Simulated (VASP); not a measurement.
**Si in VASP: how settings move the r2SCAN single point**

The r2SCAN single point of Si built on the diamond prototype is repeated with altered inputs. Which of them can be trusted?

Code: VASP 6.6.1. PAW datasets, plane waves. (Simulation; spin polarisation is off.)

**What is known from experiment.**

Silicon, diamond-cubic phase (Si-I, Fd-3m): measured properties

Q: What are the lattice dimensions?
A: X-ray diffraction at room temperature on 99.999% pure silicon compressed in helium gives a zero-pressure volume of 20.021 ± 0.001 Å³ per atom from a Vinet fit [2]. A Birch–Murnaghan fit to the same data gives about 0.01 Å³ less [2], so the choice of equation outweighs the quoted error. EXAFS on a reference crystal gives a Si–Si distance of 2.355 ± 0.003 Å [8]. A static calculation omits zero-point expansion, which enlarges the volume by roughly 0.5%; thermal expansion up to room temperature adds much less.

Q: How stiff is the crystal?
A: Phonon imaging of an undoped [100] platelet at ambient conditions gives C₁₁ = 165.7, C₁₂ = 63.9 and C₄₄ = 79.5 GPa, from a fit that leaves out the undetected fast transverse mode [6]. At 7.75 GPa the constants are 196.9, 104 and 80 GPa [6]. The ambient set implies a bulk modulus near 98 GPa, the usual value. The Vinet fit gives 101.5 ± 0.3 GPa with a pressure derivative of 3.43 ± 0.05 [2]; this derivative is unusually low (about 4.2 is usual), and since the two parameters are correlated, they are best used together. For the third-order combination C₁₁₁ + 2C₁₁₂, phonon imaging gives −1860 GPa, beside −1854 and −1729 GPa quoted from earlier experiments [6].

Q: What is the band gap?
A: The indirect optical gap is 1.1230 ± 0.0023 eV at 293 K, measured by transmittance on a non-irradiated, high-resistivity phosphorus-doped crystal [1]. It is the intercept of a straight line fitted to the square root of the absorption coefficient between 1.2 and 1.3 eV [1], so it still contains phonon and exciton energies. Electron–phonon coupling places the gap below that of a static lattice: zero-point motion lowers it by roughly 0.06 eV, and warming to room temperature by roughly another 0.05 eV.

Q: What other spectroscopic values are there?
A: Second-derivative ellipsometry at room temperature places the E₁ and E₂ critical points at 3.4 and 4.3 eV; the silicon wafer lay under a suboxide layer, and the source assigns both features to the wafer [4]. The refractive index, derived from reflectance, is 3.476 ± 0.014 at 1543 nm and 3.441 ± 0.025 at 2140 nm [3]. At 2504 and 3011 nm it is 3.31 and 3.30, each ± 0.16 [3]; this apparent drop lies within the error and should not be read as dispersion. The Raman line of a silicon substrate beneath ReS₂ lies at 520.7 cm⁻¹ at room temperature [5]. In photoemission from clean p-type Si(100), the Si 2p level lies 98.90 ± 0.05 eV below the valence-band edge, which was found by linear extrapolation [7].

Q: Up to what pressure does this phase persist?
A: On compression in helium at room temperature, diffraction peaks of the β-tin and Imma phases appear at 13.1 GPa, alongside those of the diamond phase [2]. This is an onset on loading, and the equilibrium transition pressure may be lower.

Sources

[1] "Influence of radiation damage on the absorption of near-infrared light in silicon" (2019, arXiv:1905.03874)
[2] "Quasi-hydrostatic equation of state of silicon up to 1 megabar at ambient temperature" (2019, doi:10.1038/s41598-019-51931-1)
[3] "Tunable Optical Coherence Tomography in the Infrared Range Using Visible Photons" (2017, arXiv:1710.02343)
[4] "Investigation of physical and electrical properties of a suboxide layer at Si/Si-hexafluoride interface" (2024, doi:10.1038/s41598-024-63377-1)
[5] "Raman vibrational spectra of bulk to monolayer ReS2 with lower symmetry" (2015, arXiv:1502.02835)
[6] "Equation of State, Stability, Anisotropy and Nonlinear Elasticity of Diamond-Cubic (ZB) Silicon by Phonon Imaging at High Pressure" (2010, arXiv:1007.2730)
[7] "Effects of Annealing Ambient on the Characteristics of LaAlO3 Films Grown by Atomic Layer Deposition" (2017, doi:10.1186/s11671-017-1889-z)
[8] "High resolution scanning tunnelling microscopy and extended x-ray-absorption fine structure study of the (533) silicide structure on Cu(001)" (2013, arXiv:1308.2076)

This is context; the session makes no direct comparison.

**1. The structure to begin with**

The cell comes from an earlier relaxation with r2SCAN in another program.

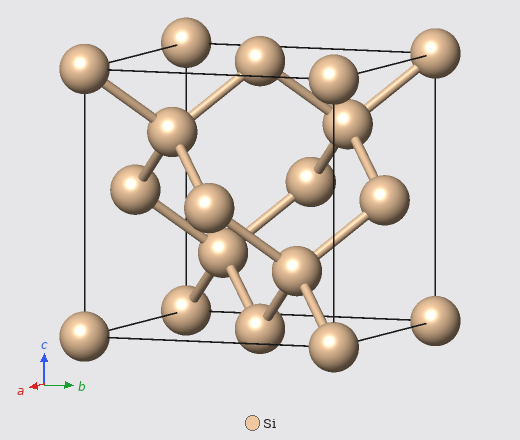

The structure, slightly off an axis: silicon light orange. The conventional cell is drawn.

Coordinates:

```xyz
2
Lattice="0.0000 2.7221 2.7221 2.7221 0.0000 2.7221 2.7221 2.7221 0.0000" Properties=species:S:1:pos:R:3 pbc="T T T"
Si    0.0000    0.0000    0.0000
Si    1.3611    1.3611    1.3611
```

**2. The reference run**

INCAR reads:

```
ENCUT = 520.000000
SIGMA = 0.010000
EDIFF = 1.00e-07
ALGO = Normal
METAGGA = R2SCAN
PREC = Accurate
IBRION = -1
ISIF = 2
ISMEAR = 0
NBANDS = 11
NELM = 120
NSW = 0
LASPH = .TRUE.
LCHARG = .FALSE.
LWAVE = .FALSE.
LREAL = .FALSE.
```

KPOINTS reads:

```
KPOINTS created by Atomic Simulation Environment
0
Gamma
8 8 8
0 0 0
```

POSCAR reads:

```
Si
 1.0000000000000000
     0.0000000000000000    2.7221188956232685    2.7221188956232685
     2.7221188956232685    0.0000000000000000    2.7221188956232685
     2.7221188956232685    2.7221188956232685    0.0000000000000000
 Si
   2
Cartesian
  0.0000000000000000 -0.0000000000000000  0.0000000000000000
  1.3610594478116342  1.3610594478116342  1.3610594478116342
```

A file KPOINTS_OPT adds named points for the levels; it doesn't enter the self-consistent loop.

Potentials: the recommended PBE PAW datasets, 8 valence electrons.

On the command line:

```console
$ mpirun -np 1 vasp_std
```

The closing lines of the self-consistent loop in OSZICAR:

```text
DAV:  10    -0.175471372247E+02   -0.13491E-04   -0.69196E-06   737   0.194E-02    0.130E-02
DAV:  11    -0.175471407180E+02   -0.34932E-05   -0.13917E-06   749   0.787E-03    0.309E-03
DAV:  12    -0.175471407195E+02   -0.15268E-08   -0.62089E-08   526   0.160E-03
   1 F= -.17547141E+02 E0= -.17547141E+02  d E =-.275910E-23
```

Run time: 50 s. Hardware: 1 MPI rank of Intel Xeon Platinum 8488C, shared host; peak memory 0.15 GiB.

Values of the reference: energy (σ→0) -17.5471 eV, pressure -0.23 GPa, gap on the mesh 0.83 eV.

**3. Altered input 1**

INCAR reads:

```
ENCUT = 520.000000
EDIFF = 1.00e-07
ALGO = Normal
METAGGA = R2SCAN
PREC = Accurate
IBRION = -1
ISIF = 2
NBANDS = 11
NELM = 120
NSW = 0
LASPH = .TRUE.
LCHARG = .FALSE.
LWAVE = .FALSE.
LREAL = .FALSE.
ISMEAR = -5
SIGMA = 0.1
```

KPOINTS is that of step 2.

POSCAR is that of step 2.

On the command line:

```console
$ mpirun -np 1 vasp_std
```

Printed to the terminal (iteration lines stand in OSZICAR):

```text
POSCAR found type information on POSCAR Si
 POSCAR found :  1 types and       2 ions
 -----------------------------------------------------------------------------
|                                                                             |
|                                                                             |
|     You enforced a specific xc type in the INCAR file but a different       |
|     I HOPE YOU KNOW WHAT YOU ARE DOING!                                     |
|                                                                             |
 -----------------------------------------------------------------------------

 LDA part: xc-table for (None), standard interpolation
 POSCAR, INCAR and KPOINTS ok, starting setup
 FFT: planning ... GRIDC
 FFT: planning ... GRID_SOFT
 FFT: planning ... GRID
 WAVECAR not read
 entering main loop
```

OSZICAR:

```text
N       E                     dE             d eps       ncg     rms          rms(c)
DAV:   1    -0.121374267695E+01   -0.12137E+01   -0.33921E+03   638   0.587E+02
DAV:   2    -0.181859362910E+02   -0.16972E+02   -0.16477E+02   886   0.858E+01
DAV:   3    -0.187105670867E+02   -0.52463E+00   -0.52279E+00   821   0.124E+01
DAV:   4    -0.187144102914E+02   -0.38432E-02   -0.38429E-02   770   0.133E+00
DAV:   5    -0.187144431306E+02   -0.32839E-04   -0.32839E-04   785   0.116E-01    0.599E+00
DAV:   6    -0.175498689204E+02    0.11646E+01   -0.13232E-01   704   0.213E+00    0.411E+00
DAV:   7    -0.175479066280E+02    0.19623E-02   -0.14601E-01   689   0.186E+00    0.305E-01
DAV:   8    -0.175469992832E+02    0.90734E-03   -0.57555E-03   722   0.420E-01    0.404E-01
DAV:   9    -0.175471237334E+02   -0.12445E-03   -0.32506E-04   743   0.142E-01    0.413E-02
DAV:  10    -0.175471372248E+02   -0.13491E-04   -0.69196E-06   737   0.194E-02    0.130E-02
DAV:  11    -0.175471407180E+02   -0.34932E-05   -0.13917E-06   749   0.787E-03    0.309E-03
DAV:  12    -0.175471407195E+02   -0.15332E-08   -0.62090E-08   526   0.160E-03
   1 F= -.17547141E+02 E0= -.17547141E+02  d E =0.000000E+00
```

OUTCAR, selected sections:

```text
k-points           NKPTS =     29   k-points in BZ     NKDIM =     29   number of bands    NBANDS=     11

   NELECT =       8.0000    total number of electrons

   dimension x,y,z NGX =    30 NGY =   30 NGZ =   30
   dimension x,y,z NGXF=    60 NGYF=   60 NGZF=   60

  energy-cutoff  :      520.00
  volume of cell :       40.34
      direct lattice vectors                 reciprocal lattice vectors
     0.000000000  2.722118896  2.722118896    -0.183680441  0.183680441  0.183680441
     2.722118896  0.000000000  2.722118896     0.183680441 -0.183680441  0.183680441
     2.722118896  2.722118896  0.000000000     0.183680441  0.183680441 -0.183680441

 k-points in reciprocal lattice and weights: KPOINTS created by Atomic Simulation Env
   0.00000000  0.00000000  0.00000000       0.002
   0.12500000  0.00000000  0.00000000       0.016
   0.25000000  0.00000000  0.00000000       0.016
   0.37500000  0.00000000  0.00000000       0.016
   0.50000000  0.00000000  0.00000000       0.008
   0.12500000  0.12500000  0.00000000       0.012
   0.25000000  0.12500000  0.00000000       0.047
   0.37500000  0.12500000  0.00000000       0.047
[... 21 more k-points ...]

 E-fermi :   5.7068

 k-point     1 :       0.0000    0.0000    0.0000
  band No.  band energies     occupation
      1      -6.8102      2.00000
      2       5.6630      2.00000
      3       5.6630      2.00000
      4       5.6630      2.00000
      5       8.4178      0.00000
      6       8.4178      0.00000
      7       8.4178      0.00000
      8       9.5602      0.00000
      9      13.7856      0.00000
     10      13.7856      0.00000
     11      14.3310      0.00000

 k-point     2 :       0.1250    0.0000    0.0000
  band No.  band energies     occupation
      1      -6.5967      2.00000
      2       4.0300      2.00000
      3       5.3601      2.00000
      4       5.3601      2.00000
      5       8.4452      0.00000
      6       8.8643      0.00000
      7       8.8643      0.00000
      8      10.8735      0.00000
      9      13.3101      0.00000
     10      13.3101      0.00000
     11      15.1188      0.00000

 k-point     3 :       0.2500    0.0000    0.0000
  band No.  band energies     occupation
      1      -5.9740      2.00000
      2       1.6067      2.00000
      3       4.8632      2.00000
      4       4.8632      2.00000
      5       8.0059      0.00000
      6       9.4158      0.00000
      7       9.4158      0.00000
      8      13.1562      0.00000
      9      13.2875      0.00000
     10      13.2875      0.00000
     11      15.3409      0.00000

 k-point     4 :       0.3750    0.0000    0.0000
  band No.  band energies     occupation
      1      -5.0407      2.00000
      2      -0.5028      2.00000
      3       4.5160      2.00000
      4       4.5160      2.00000
      5       7.6474      0.00000
      6       9.3673      0.00000
      7       9.3673      0.00000
      8      14.1451      0.00000
      9      14.7540      0.00000
     10      14.7540      0.00000
     11      16.0686      0.00000

[... the tables of k-points 5 to 29 left out ...]

  Total       -0.0578009     -0.0578009     -0.0578009      0.0000000      0.0000000      0.0000000
  in kB       -2.2955872     -2.2955872     -2.2955872      0.0000000      0.0000000      0.0000000
  external PRESSURE =      -2.2955872 kB  Pullay stress =       0.0000000 kB

 POSITION                                       TOTAL-FORCE (eV/Angst)
 -----------------------------------------------------------------------------------
      0.00000      0.00000      0.00000         0.000000     -0.000000      0.000000
      1.36106      1.36106      1.36106        -0.000000      0.000000     -0.000000
 -----------------------------------------------------------------------------------
    total drift:                               -0.000000     -0.000000     -0.000000

  FREE ENERGIE OF THE ION-ELECTRON SYSTEM (eV)
  ---------------------------------------------------
  free  energy   TOTEN  =       -17.5471407195 eV

  energy  without entropy=      -17.5471407195  energy(sigma->0) =      -17.54714072
```

Wall time 40 s (1 MPI rank of Intel Xeon Platinum 8488C, shared host); peak memory 0.16 GiB.

Changed: ISMEAR = -5, SIGMA = 0.1. VASP runs to the end. Against the reference the energy moves by less than 0.1 meV/atom.

**4. Altered input 2**

Edit INCAR of step 2 so:

```diff
@@ -1,2 +1 @@
-ENCUT = 520.000000
 SIGMA = 0.010000
@@ -16 +15,2 @@
 LREAL = .FALSE.
+ENCUT = 700
```

KPOINTS is that of step 2.

POSCAR is that of step 2.

On the command line:

```console
$ mpirun -np 1 vasp_std
```

Printed to the terminal (iteration lines stand in OSZICAR):

```text
POSCAR found type information on POSCAR Si
 POSCAR found :  1 types and       2 ions
 -----------------------------------------------------------------------------
|                                                                             |
|                                                                             |
|     You enforced a specific xc type in the INCAR file but a different       |
|     I HOPE YOU KNOW WHAT YOU ARE DOING!                                     |
|                                                                             |
 -----------------------------------------------------------------------------

 LDA part: xc-table for (None), standard interpolation
 POSCAR, INCAR and KPOINTS ok, starting setup
 FFT: planning ... GRIDC
 FFT: planning ... GRID_SOFT
 FFT: planning ... GRID
 WAVECAR not read
 entering main loop
```

OSZICAR:

```text
N       E                     dE             d eps       ncg     rms          rms(c)
DAV:   1     0.132424273546E+01    0.13242E+01   -0.38808E+03   638   0.741E+02
DAV:   2    -0.180265292920E+02   -0.19351E+02   -0.18152E+02   809   0.955E+01
DAV:   3    -0.187095434521E+02   -0.68301E+00   -0.68114E+00   815   0.148E+01
DAV:   4    -0.187142827522E+02   -0.47393E-02   -0.47388E-02   758   0.150E+00
DAV:   5    -0.187143271715E+02   -0.44419E-04   -0.44419E-04   794   0.142E-01    0.599E+00
DAV:   6    -0.175495784155E+02    0.11647E+01   -0.13300E-01   709   0.221E+00    0.411E+00
DAV:   7    -0.175475954503E+02    0.19830E-02   -0.14613E-01   680   0.189E+00    0.305E-01
DAV:   8    -0.175466944506E+02    0.90100E-03   -0.57888E-03   728   0.428E-01    0.404E-01
DAV:   9    -0.175468183459E+02   -0.12390E-03   -0.33307E-04   740   0.150E-01    0.430E-02
DAV:  10    -0.175468323854E+02   -0.14039E-04   -0.72034E-06   750   0.207E-02    0.134E-02
DAV:  11    -0.175468358734E+02   -0.34880E-05   -0.14404E-06   755   0.843E-03    0.291E-03
DAV:  12    -0.175468358562E+02    0.17172E-07   -0.61044E-08   492   0.161E-03
   1 F= -.17546836E+02 E0= -.17546836E+02  d E =-.267464E-23
```

From OUTCAR:

```text
k-points           NKPTS =     29   k-points in BZ     NKDIM =     29   number of bands    NBANDS=     11

   NELECT =       8.0000    total number of electrons

   dimension x,y,z NGX =    36 NGY =   36 NGZ =   36
   dimension x,y,z NGXF=    72 NGYF=   72 NGZF=   72

  energy-cutoff  :      700.00
  volume of cell :       40.34
      direct lattice vectors                 reciprocal lattice vectors
     0.000000000  2.722118896  2.722118896    -0.183680441  0.183680441  0.183680441
     2.722118896  0.000000000  2.722118896     0.183680441 -0.183680441  0.183680441
     2.722118896  2.722118896  0.000000000     0.183680441  0.183680441 -0.183680441

 k-points in reciprocal lattice and weights: KPOINTS created by Atomic Simulation Env
   0.00000000  0.00000000  0.00000000       0.002
   0.12500000  0.00000000  0.00000000       0.016
   0.25000000  0.00000000  0.00000000       0.016
   0.37500000  0.00000000  0.00000000       0.016
   0.50000000  0.00000000  0.00000000       0.008
   0.12500000  0.12500000  0.00000000       0.012
   0.25000000  0.12500000  0.00000000       0.047
   0.37500000  0.12500000  0.00000000       0.047
[... 21 more k-points ...]

 E-fermi :   5.7293

 k-point     1 :       0.0000    0.0000    0.0000
  band No.  band energies     occupation
      1      -6.8102      2.00000
      2       5.6630      2.00000
      3       5.6630      2.00000
      4       5.6630      2.00000
      5       8.4177      0.00000
      6       8.4177      0.00000
      7       8.4177      0.00000
      8       9.5601      0.00000
      9      13.7854      0.00000
     10      13.7854      0.00000
     11      14.3311      0.00000

 k-point     2 :       0.1250    0.0000    0.0000
  band No.  band energies     occupation
      1      -6.5967      2.00000
      2       4.0299      2.00000
      3       5.3600      2.00000
      4       5.3600      2.00000
      5       8.4451      0.00000
      6       8.8642      0.00000
      7       8.8642      0.00000
      8      10.8735      0.00000
      9      13.3100      0.00000
     10      13.3100      0.00000
     11      15.1188      0.00000

 k-point     3 :       0.2500    0.0000    0.0000
  band No.  band energies     occupation
      1      -5.9740      2.00000
      2       1.6066      2.00000
      3       4.8631      2.00000
      4       4.8631      2.00000
      5       8.0058      0.00000
      6       9.4157      0.00000
      7       9.4157      0.00000
      8      13.1561      0.00000
      9      13.2873      0.00000
     10      13.2873      0.00000
     11      15.3409      0.00000

 k-point     4 :       0.3750    0.0000    0.0000
  band No.  band energies     occupation
      1      -5.0407      2.00000
      2      -0.5028      2.00000
      3       4.5160      2.00000
      4       4.5160      2.00000
      5       7.6473      0.00000
      6       9.3672      0.00000
      7       9.3672      0.00000
      8      14.1451      0.00000
      9      14.7539      0.00000
     10      14.7539      0.00000
     11      16.0685      0.00000

[... the tables of k-points 5 to 29 left out ...]

  Total       -0.0584791     -0.0584791     -0.0584791      0.0000000      0.0000000      0.0000000
  in kB       -2.3225228     -2.3225228     -2.3225228      0.0000000      0.0000000      0.0000000
  external PRESSURE =      -2.3225228 kB  Pullay stress =       0.0000000 kB

 POSITION                                       TOTAL-FORCE (eV/Angst)
 -----------------------------------------------------------------------------------
      0.00000      0.00000      0.00000         0.000000     -0.000000      0.000000
      1.36106      1.36106      1.36106        -0.000000      0.000000     -0.000000
 -----------------------------------------------------------------------------------
    total drift:                                0.000000      0.000000     -0.000000

  FREE ENERGIE OF THE ION-ELECTRON SYSTEM (eV)
  ---------------------------------------------------
  free  energy   TOTEN  =       -17.5468358562 eV

  energy  without entropy=      -17.5468358562  energy(sigma->0) =      -17.54683586
```

It took 65 s on 1 MPI rank of Intel Xeon Platinum 8488C, shared host; peak memory 0.2 GiB.

Changed: ENCUT = 700. The run ends normally. Against the reference the energy moves by +0.2 meV/atom.

(Part 1 of 2 ends here.)
